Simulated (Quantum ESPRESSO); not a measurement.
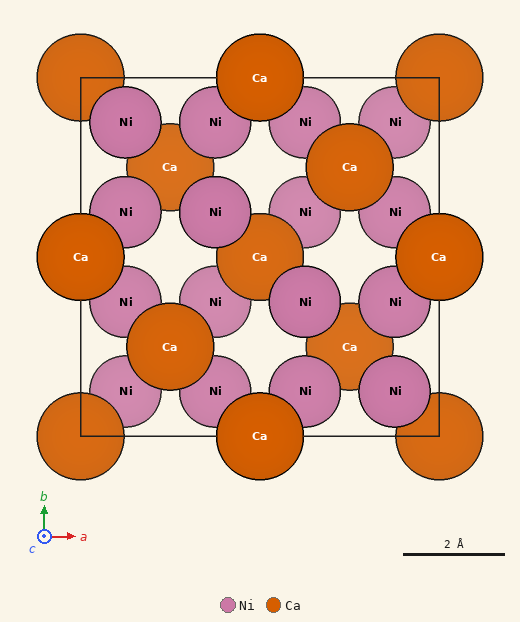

*The structure (spheres-only view of the cell 4 times as large as that of the calculation, set on its symmetry axes, along the c axis).*

**Run report: CaNi2, band-structure run (part 1 of 3)**

CaNi2 (Fd-3m, 6 atoms in the cell), computed with Kohn-Sham DFT of a periodic cell, PBE, SSSP 1.3 efficiency PBE, spin-polarised (Quantum ESPRESSO 7.5).

The structure derives from a Materials Project entry.

Input:
```
&CONTROL
  calculation = 'scf'
  prefix = 'pwscf'
  outdir = './tmp'
  pseudo_dir = './pseudo'
  tprnfor = .true.
  tstress = .true.
  disk_io = 'low'
/
&SYSTEM
  ibrav = 0
  nat = 6
  ntyp = 2
  ecutwfc = 55
  ecutrho = 440
  nbnd = 63
  occupations = 'smearing'
  smearing = 'fd'
  degauss = 0.00367493
  nspin = 2
  starting_magnetization(1) = 0.0556
  starting_magnetization(2) = 0
/
&ELECTRONS
  conv_thr = 1.2d-09
  electron_maxstep = 120
  mixing_beta = 0.3
/
ATOMIC_SPECIES
Ni    58.6934 ni_pbe_v1.4.uspp.F.UPF
Ca    40.0780 Ca_pbe_v1.uspp.F.UPF
CELL_PARAMETERS bohr
   0.0000000000    6.7324609110    6.7324609110
   6.7324609110    0.0000000000    6.7324609110
   6.7324609110    6.7324609110    0.0000000000
ATOMIC_POSITIONS bohr
Ni     5.0493456833    5.0493456833    1.6831152278
Ni     5.0493456833    1.6831152278    5.0493456833
Ni     1.6831152278    5.0493456833    5.0493456833
Ni     1.6831152278    1.6831152278    1.6831152278
Ca    10.0986913665   10.0986913665   10.0986913665
Ca     6.7324609110    6.7324609110    6.7324609110
K_POINTS automatic
7 7 7 0 0 0
```

File bands.in:
```
&CONTROL
  calculation = 'bands'
  prefix = 'pwscf'
  outdir = './tmp'
  pseudo_dir = './pseudo'
  disk_io = 'low'
  verbosity = 'high'
/
&SYSTEM
  ibrav = 0
  nat = 6
  ntyp = 2
  ecutwfc = 55
  ecutrho = 440
  nbnd = 63
  occupations = 'smearing'
  smearing = 'fd'
  degauss = 0.00367493
  nspin = 2
  starting_magnetization(1) = 0.0556
  starting_magnetization(2) = 0
/
&ELECTRONS
  conv_thr = 1d-08
  electron_maxstep = 120
  mixing_beta = 0.3
  diago_full_acc = .true.
/
ATOMIC_SPECIES
Ni    58.6934 ni_pbe_v1.4.uspp.F.UPF
Ca    40.0780 Ca_pbe_v1.uspp.F.UPF
CELL_PARAMETERS bohr
   0.0000000000    6.7324609110    6.7324609110
   6.7324609110    0.0000000000    6.7324609110
   6.7324609110    6.7324609110    0.0000000000
ATOMIC_POSITIONS bohr
Ni     5.0493456833    5.0493456833    1.6831152278
Ni     5.0493456833    1.6831152278    5.0493456833
Ni     1.6831152278    5.0493456833    5.0493456833
Ni     1.6831152278    1.6831152278    1.6831152278
Ca    10.0986913665   10.0986913665   10.0986913665
Ca     6.7324609110    6.7324609110    6.7324609110
K_POINTS crystal
60
 0.0000000000  0.0000000000  0.0000000000 1
 0.0625000000  0.0000000000  0.0625000000 1
 0.1250000000  0.0000000000  0.1250000000 1
 0.1875000000  0.0000000000  0.1875000000 1
 0.2500000000  0.0000000000  0.2500000000 1
 0.3125000000  0.0000000000  0.3125000000 1
 0.3750000000  0.0000000000  0.3750000000 1
 0.4375000000  0.0000000000  0.4375000000 1
 0.5000000000  0.0000000000  0.5000000000 1
 0.5000000000  0.0625000000  0.5625000000 1
 0.5000000000  0.1250000000  0.6250000000 1
 0.5000000000  0.1875000000  0.6875000000 1
 0.5000000000  0.2500000000  0.7500000000 1
 0.4375000000  0.3125000000  0.7500000000 1
 0.3750000000  0.3750000000  0.7500000000 1
 0.3375000000  0.3375000000  0.6750000000 1
 0.3000000000  0.3000000000  0.6000000000 1
 0.2625000000  0.2625000000  0.5250000000 1
 0.2250000000  0.2250000000  0.4500000000 1
 0.1875000000  0.1875000000  0.3750000000 1
 0.1500000000  0.1500000000  0.3000000000 1
 0.1125000000  0.1125000000  0.2250000000 1
 0.0750000000  0.0750000000  0.1500000000 1
 0.0375000000  0.0375000000  0.0750000000 1
 0.0000000000  0.0000000000  0.0000000000 1
 0.0625000000  0.0625000000  0.0625000000 1
 0.1250000000  0.1250000000  0.1250000000 1
 0.1875000000  0.1875000000  0.1875000000 1
 0.2500000000  0.2500000000  0.2500000000 1
 0.3125000000  0.3125000000  0.3125000000 1
 0.3750000000  0.3750000000  0.3750000000 1
 0.4375000000  0.4375000000  0.4375000000 1
 0.5000000000  0.5000000000  0.5000000000 1
 0.5250000000  0.4500000000  0.5250000000 1
 0.5500000000  0.4000000000  0.5500000000 1
 0.5750000000  0.3500000000  0.5750000000 1
 0.6000000000  0.3000000000  0.6000000000 1
 0.6250000000  0.2500000000  0.6250000000 1
 0.5833333333  0.2500000000  0.6666666667 1
 0.5416666667  0.2500000000  0.7083333333 1
 0.5000000000  0.2500000000  0.7500000000 1
 0.5000000000  0.2857142857  0.7142857143 1
 0.5000000000  0.3214285714  0.6785714286 1
 0.5000000000  0.3571428571  0.6428571429 1
 0.5000000000  0.3928571429  0.6071428571 1
 0.5000000000  0.4285714286  0.5714285714 1
 0.5000000000  0.4642857143  0.5357142857 1
 0.5000000000  0.5000000000  0.5000000000 1
 0.4821428571  0.4821428571  0.5357142857 1
 0.4642857143  0.4642857143  0.5714285714 1
 0.4464285714  0.4464285714  0.6071428571 1
 0.4285714286  0.4285714286  0.6428571429 1
 0.4107142857  0.4107142857  0.6785714286 1
 0.3928571429  0.3928571429  0.7142857143 1
 0.3750000000  0.3750000000  0.7500000000 1
 0.6250000000  0.2500000000  0.6250000000 1
 0.5937500000  0.1875000000  0.5937500000 1
 0.5625000000  0.1250000000  0.5625000000 1
 0.5312500000  0.0625000000  0.5312500000 1
 0.5000000000  0.0000000000  0.5000000000 1
```

Hardware: 2 threads of Arm Neoverse V2, 24 GiB of memory available, shared host.

Command:
```bash
OMP_NUM_THREADS=1 mpirun -n 2 pw.x -nk 2 -in pw.in > pw.out
OMP_NUM_THREADS=1 mpirun -n 2 pw.x -nk 2 -in bands.in > bands.out
```

The program's output:
```
This program is part of the open-source Quantum ESPRESSO suite
     for quantum simulation of materials; please cite
         "P. Giannozzi et al., J. Phys.:Condens. Matter 21 395502 (2009);
         "P. Giannozzi et al., J. Phys.:Condens. Matter 29 465901 (2017);
         "P. Giannozzi et al., J. Chem. Phys. 152 154105 (2020);
          URL
     in publications or presentations arising from this work. More details at

     Message from routine setup:
     using ibrav=0 with symmetry is DISCOURAGED, use correct ibrav instead

     K-points division:     npool     =       2
     Subspace diagonalization in iterative solution of the eigenvalue problem:
     a serial algorithm will be used

     G-vector sticks info
     --------------------
     sticks:   dense  smooth     PW     G-vecs:    dense   smooth      PW
     Sum        2749    1369    397                95097    33487    5209

     Using Slab Decomposition

     bravais-lattice index     =            0
     lattice parameter (alat)  =       9.5211  a.u.
     unit-cell volume          =     610.3114 (a.u.)^3
     number of atoms/cell      =            6
     number of atomic types    =            2
     number of electrons       =        92.00
     number of Kohn-Sham states=           63
     kinetic-energy cutoff     =      55.0000  Ry
     charge density cutoff     =     440.0000  Ry
     scf convergence threshold =      1.2E-09
     mixing beta               =       0.3000
     number of iterations used =            8  plain     mixing
     Exchange-correlation= SLA  PW   PBE  PBE
                           (   1   4   3   4   0   0   0)

     celldm(1)=   9.521138  celldm(2)=   0.000000  celldm(3)=   0.000000
     celldm(4)=   0.000000  celldm(5)=   0.000000  celldm(6)=   0.000000

     crystal axes: (cart. coord. in units of alat)
               a(1) = (   0.000000   0.707107   0.707107 )
               a(2) = (   0.707107   0.000000   0.707107 )
               a(3) = (   0.707107   0.707107   0.000000 )

     reciprocal axes: (cart. coord. in units 2 pi/alat)
               b(1) = ( -0.707107  0.707107  0.707107 )
               b(2) = (  0.707107 -0.707107  0.707107 )
               b(3) = (  0.707107  0.707107 -0.707107 )

     PseudoPot. # 1 for Ni read from file:
     ni_pbe_v1.4.uspp.F.UPF
     Pseudo is Ultrasoft + core correction, Zval = 18.0
     Generated by new atomic code, or converted to UPF format
     Using radial grid of  865 points,  6 beta functions with:
                l(1) =   0
                l(2) =   0
                l(3) =   1
                l(4) =   1
                l(5) =   2
                l(6) =   2
     Q(r) pseudized with 10 coefficients,  rinner =    0.980   0.980   0.980
                                                       0.980   0.980

     PseudoPot. # 2 for Ca read from file:
     Ca_pbe_v1.uspp.F.UPF
     Pseudo is Ultrasoft + core correction, Zval = 10.0
     Generated by new atomic code, or converted to UPF format
     Using radial grid of  845 points,  6 beta functions with:
                l(1) =   0
                l(2) =   0
                l(3) =   1
                l(4) =   1
                l(5) =   2
                l(6) =   2
     Q(r) pseudized with  8 coefficients,  rinner =    1.500   1.500   1.500
                                                       1.500   1.500

     atomic species   valence    mass     pseudopotential
     Ni               18.00    58.69340     Ni( 1.00)
     Ca               10.00    40.07800     Ca( 1.00)

     Starting magnetic structure
     atomic species   magnetization
     Ni              0.056
     Ca              0.000

     48 Sym. Ops., with inversion, found (24 have fractional translation)

   Cartesian axes

     site n.     atom                  positions (alat units)
         1        Ni     tau(   1) = (   0.5303301   0.5303301   0.1767767  )
         2        Ni     tau(   2) = (   0.5303301   0.1767767   0.5303301  )
         3        Ni     tau(   3) = (   0.1767767   0.5303301   0.5303301  )
         4        Ni     tau(   4) = (   0.1767767   0.1767767   0.1767767  )
         5        Ca     tau(   5) = (   1.0606602   1.0606602   1.0606602  )
         6        Ca     tau(   6) = (   0.7071068   0.7071068   0.7071068  )

     number of k points=    20  Fermi-Dirac smearing, width (Ry)=  0.0037
                       cart. coord. in units 2pi/alat
        k(    1) = (   0.0000000   0.0000000   0.0000000), wk =   0.0029155
        k(    2) = (   0.1010153   0.1010153  -0.1010153), wk =   0.0233236
        k(    3) = (   0.2020305   0.2020305  -0.2020305), wk =   0.0233236
        k(    4) = (   0.3030458   0.3030458  -0.3030458), wk =   0.0233236
        k(    5) = (   0.2020305  -0.0000000   0.0000000), wk =   0.0174927
        k(    6) = (   0.3030458   0.1010153  -0.1010153), wk =   0.0699708
        k(    7) = (   0.4040610   0.2020305  -0.2020305), wk =   0.0699708
        k(    8) = (  -0.2020305  -0.4040610   0.4040610), wk =   0.0699708
        k(    9) = (  -0.1010153  -0.3030458   0.3030458), wk =   0.0699708
        k(   10) = (  -0.0000000  -0.2020305   0.2020305), wk =   0.0349854
        k(   11) = (   0.4040610  -0.0000000   0.0000000), wk =   0.0174927
        k(   12) = (   0.5050763   0.1010153  -0.1010153), wk =   0.0699708
        k(   13) = (  -0.1010153  -0.5050763   0.5050763), wk =   0.0699708
        k(   14) = (   0.0000000  -0.4040610   0.4040610), wk =   0.0349854
        k(   15) = (   0.6060915  -0.0000000   0.0000000), wk =   0.0174927
        k(   16) = (  -0.0000000  -0.6060915   0.6060915), wk =   0.0349854
        k(   17) = (   0.4040610   0.2020305   0.0000000), wk =   0.0699708
        k(   18) = (  -0.2020305  -0.4040610   0.6060915), wk =   0.1399417
        k(   19) = (  -0.1010153  -0.5050763   0.7071068), wk =   0.0699708
        k(   20) = (   0.0000000  -0.4040610   0.6060915), wk =   0.0699708

     Dense  grid:    95097 G-vectors     FFT dimensions: (  64,  64,  64)

     Smooth grid:    33487 G-vectors     FFT dimensions: (  48,  48,  48)

     Check: negative core charge=   -0.000010
     Generating pointlists ...
     new r_m :   0.2062 (alat units)  1.9637 (a.u.) for type    1
     new r_m :   0.2418 (alat units)  2.3027 (a.u.) for type    2

     Initial potential from superposition of free atoms

     starting charge      83.9891, renormalised to      92.0000
     Starting wfcs are   72 randomized atomic wfcs

     Self-consistent Calculation

     iteration #  1     ecut=    55.00 Ry     beta= 0.30
     Davidson diagonalization with overlap
     ethr =  1.00E-02,  avg # of iterations =  4.3

     total energy              =   -1458.61881429 Ry
     estimated scf accuracy    <     198.28220774 Ry

     total magnetization       =     0.44 Bohr mag/cell
     absolute magnetization    =     0.56 Bohr mag/cell

     iteration #  2     ecut=    55.00 Ry     beta= 0.30
     Davidson diagonalization with overlap
     ethr =  1.00E-02,  avg # of iterations =  3.6

     total energy              =   -1514.98029303 Ry
     estimated scf accuracy    <     107.82629286 Ry

     total magnetization       =     0.13 Bohr mag/cell
     absolute magnetization    =     0.17 Bohr mag/cell

     iteration #  3     ecut=    55.00 Ry     beta= 0.30
     Davidson diagonalization with overlap
     ethr =  1.00E-02,  avg # of iterations =  2.6

     total energy              =   -1522.59304744 Ry
     estimated scf accuracy    <      13.46886558 Ry

     total magnetization       =     0.00 Bohr mag/cell
     absolute magnetization    =     0.35 Bohr mag/cell

     iteration #  4     ecut=    55.00 Ry     beta= 0.30
     Davidson diagonalization with overlap
     ethr =  1.00E-02,  avg # of iterations =  2.2

     total energy              =   -1523.93089136 Ry
     estimated scf accuracy    <       1.69964963 Ry

     total magnetization       =     0.53 Bohr mag/cell
     absolute magnetization    =     0.94 Bohr mag/cell

     iteration #  5     ecut=    55.00 Ry     beta= 0.30
     Davidson diagonalization with overlap
     ethr =  1.85E-03,  avg # of iterations =  3.6

     total energy              =   -1523.03072477 Ry
     estimated scf accuracy    <       2.47369402 Ry

     total magnetization       =     0.26 Bohr mag/cell
     absolute magnetization    =     0.75 Bohr mag/cell

     iteration #  6     ecut=    55.00 Ry     beta= 0.30
     Davidson diagonalization with overlap
     ethr =  1.85E-03,  avg # of iterations =  3.8

     total energy              =   -1523.05700786 Ry
     estimated scf accuracy    <       0.96524915 Ry

     total magnetization       =     0.40 Bohr mag/cell
     absolute magnetization    =     0.84 Bohr mag/cell

     iteration #  7     ecut=    55.00 Ry     beta= 0.30
     Davidson diagonalization with overlap
     ethr =  1.05E-03,  avg # of iterations =  2.0

     total energy              =   -1523.08683541 Ry
     estimated scf accuracy    <       0.23039261 Ry

     total magnetization       =     0.67 Bohr mag/cell
     absolute magnetization    =     1.07 Bohr mag/cell

     iteration #  8     ecut=    55.00 Ry     beta= 0.30
     Davidson diagonalization with overlap
     ethr =  2.50E-04,  avg # of iterations =  4.0

     total energy              =   -1522.99578427 Ry
     estimated scf accuracy    <       0.48758016 Ry

     total magnetization       =     0.44 Bohr mag/cell
     absolute magnetization    =     0.84 Bohr mag/cell

     iteration #  9     ecut=    55.00 Ry     beta= 0.30
     Davidson diagonalization with overlap
     ethr =  2.50E-04,  avg # of iterations =  2.4

     total energy              =   -1523.05080816 Ry
     estimated scf accuracy    <       0.01766487 Ry

     total magnetization       =     0.76 Bohr mag/cell
     absolute magnetization    =     1.12 Bohr mag/cell

     iteration # 10     ecut=    55.00 Ry     beta= 0.30
     Davidson diagonalization with overlap
     ethr =  1.92E-05,  avg # of iterations =  5.5

     total energy              =   -1523.05215438 Ry
     estimated scf accuracy    <       0.00927060 Ry

     total magnetization       =     0.73 Bohr mag/cell
     absolute magnetization    =     1.09 Bohr mag/cell

     iteration # 11     ecut=    55.00 Ry     beta= 0.30
     Davidson diagonalization with overlap
     ethr =  1.01E-05,  avg # of iterations =  2.8

     total energy              =   -1523.05541704 Ry
     estimated scf accuracy    <       0.04512782 Ry

     total magnetization       =     0.73 Bohr mag/cell
     absolute magnetization    =     1.07 Bohr mag/cell

     iteration # 12     ecut=    55.00 Ry     beta= 0.30
     Davidson diagonalization with overlap
     ethr =  1.01E-05,  avg # of iterations =  1.4

     total energy              =   -1523.04462716 Ry
     estimated scf accuracy    <       0.06170304 Ry

     total magnetization       =     0.77 Bohr mag/cell
     absolute magnetization    =     1.13 Bohr mag/cell

     iteration # 13     ecut=    55.00 Ry     beta= 0.30
     Davidson diagonalization with overlap
     ethr =  1.01E-05,  avg # of iterations =  2.6

     total energy              =   -1523.04991984 Ry
     estimated scf accuracy    <       0.00098910 Ry

     total magnetization       =     0.54 Bohr mag/cell
     absolute magnetization    =     0.81 Bohr mag/cell

     iteration # 14     ecut=    55.00 Ry     beta= 0.30
     Davidson diagonalization with overlap
     ethr =  1.08E-06,  avg # of iterations =  2.4

     total energy              =   -1523.04999289 Ry
     estimated scf accuracy    <       0.00103158 Ry

     total magnetization       =     0.53 Bohr mag/cell
     absolute magnetization    =     0.80 Bohr mag/cell

     iteration # 15     ecut=    55.00 Ry     beta= 0.30
     Davidson diagonalization with overlap
     ethr =  1.08E-06,  avg # of iterations =  1.4

     total energy              =   -1523.05045293 Ry
     estimated scf accuracy    <       0.00349993 Ry

     total magnetization       =     0.54 Bohr mag/cell
     absolute magnetization    =     0.80 Bohr mag/cell

     iteration # 16     ecut=    55.00 Ry     beta= 0.30
     Davidson diagonalization with overlap
     ethr =  1.08E-06,  avg # of iterations =  2.0

     total energy              =   -1523.05049283 Ry
     estimated scf accuracy    <       0.00570655 Ry

     total magnetization       =     0.47 Bohr mag/cell
     absolute magnetization    =     0.67 Bohr mag/cell

     iteration # 17     ecut=    55.00 Ry     beta= 0.30
     Davidson diagonalization with overlap
     ethr =  1.08E-06,  avg # of iterations =  1.0

     total energy              =   -1523.04906928 Ry
     estimated scf accuracy    <       0.00522217 Ry

     total magnetization       =     0.51 Bohr mag/cell
     absolute magnetization    =     0.72 Bohr mag/cell

     iteration # 18     ecut=    55.00 Ry     beta= 0.30
     Davidson diagonalization with overlap
     ethr =  1.08E-06,  avg # of iterations =  2.0
```

Cost: the PBE band structure behind this (6 atoms in its input) needed 10 min on 2 MPI ranks of Arm Neoverse V2. The machine was shared with other jobs.
